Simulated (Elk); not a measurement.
# BaS: which peaks come from the k-mesh?

BaS, cubic, space group Fm3̄m (No. 225); a = 6.388 Å. Two runs with PBE in Elk differ in the mesh of k-points alone. The plot shows ε₂, with Lorentzian lines of 0.30 eV full width.

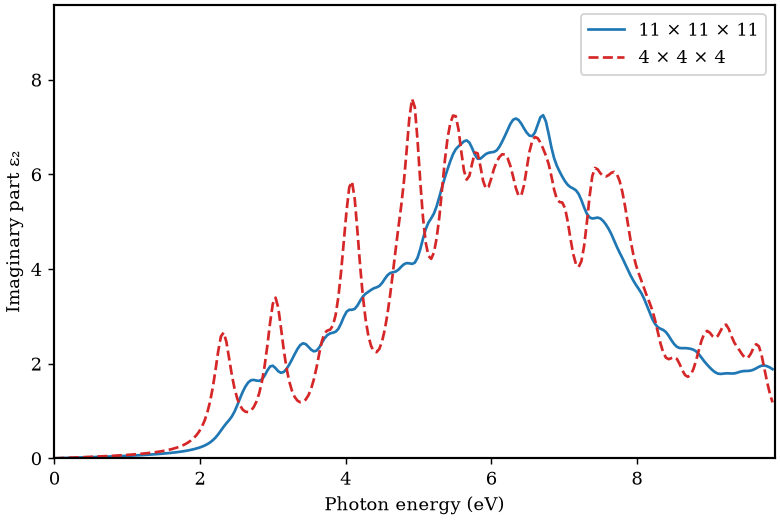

The two curves differ by up to 46 % of the tallest peak. The coarse mesh has peaks at 2.3, 3.0, 4.1 and 4.9 eV where the fine one gives less than two thirds of the height. With few points each transition shows as a line of its own, so such peaks belong largely to the sampling, not to the crystal. The dielectric constant ε∞ changes as well, from 5.35 to 5.10.

Unless a measurement is named, the values are calculated.

Measured cost of this study's runs, whether or not they are used above (Elk, PBE, LAPW, BaS, 2 atoms), all on 4 threads of Arm Neoverse V1, shared host:

| run | k-mesh | wall time |
| --- | --- | --- |
| SCF | 4×4×4 | 6.1 s |
| independent-particle spectrum | 4×4×4 | 0.5 s |
| SCF | 11×11×11 | 9 s |
| independent-particle spectrum | 11×11×11 | 2 s |

Each time is that of one step. Some steps read the files of earlier runs, which need not all be listed here.
